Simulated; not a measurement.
# Relaxation around Cd on the Mg site in MgF₂

Cd on the Mg site in MgF₂, a crystal with space group P4₂/mnm: charge state +1, in a supercell of 72 atoms whose total spin moment was set to 1 μB. The atoms were relaxed with PBEsol.

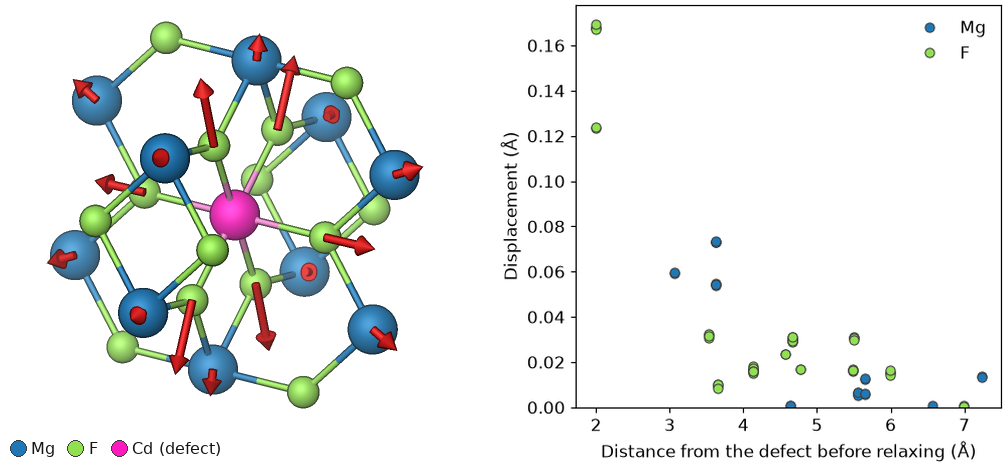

Left: the surroundings of the defect before relaxing, with arrows 9 times as long as the displacements. Right: how far each other atom moves.

The nearest neighbours of the Cd atom are six F. Their distance from it grows from 2.00 to 2.15 Å on average. The largest displacement of another atom is 0.17 Å; beyond 4.6 Å, half the shortest distance between a defect and its periodic image, no atom moves by more than 0.04 Å.

Run time: 4 min on 4 threads of Arm Neoverse V1, shared host (relaxation of atoms, PBEsol, spin-polarised, Mg23CdF48, 72 atoms, charge +1, k-mesh 1×1×1, cutoff 420 eV).
